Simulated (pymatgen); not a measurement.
# Si₃N₄ seen with X-rays and with neutrons

Si₃N₄, cubic, space group I4̄3d (No. 220), with a = 6.475 Å. Both patterns were computed from this one structure by kinematic theory, for X-rays of 0.5 Å and neutrons of 1.225 Å (nuclear scattering alone). The axis Q = 4π sin θ/λ doesn’t depend on the wavelength, so lines of the same planes stand at the same place.

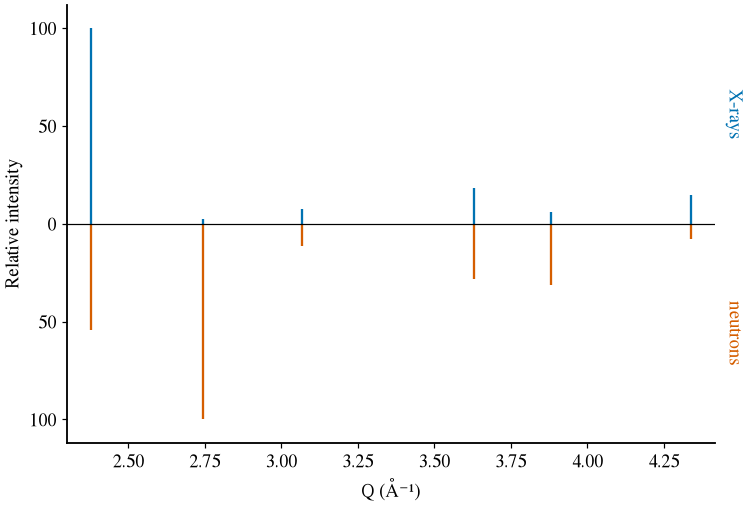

In the range that both cover, (211) (d = 2.643 Å) is the strongest line with X-rays and (220) (d = 2.289 Å) with neutrons. (220) goes from 3 % with X-rays to 100 % with neutrons. (211) goes from 100 % with X-rays to 54 % with neutrons. X-rays scatter from electrons, so Si with 14 of them outweighs N with 7, and the atoms' scattering falls off towards high Q. Neutrons scatter from nuclei, without such a fall-off, and with scattering lengths that have nothing to do with the number of electrons: 4.1 fm for Si and 9.4 fm for N. The X-ray pattern was computed with a B factor of 1.4 Å², the neutron pattern with the atoms at rest. Both patterns are scaled to their strongest line in the range shown; lines under about 0.5 % are missing.

Measured cost of the runs behind these results (pymatgen, Si3N4), all on 1 thread of Intel Xeon Platinum 8375C at 2.90GHz (Ice Lake), shared host:

| run | wall time |
| --- | --- |
| X-ray powder pattern | 4.3 s |
| neutron powder pattern | 4.4 s |
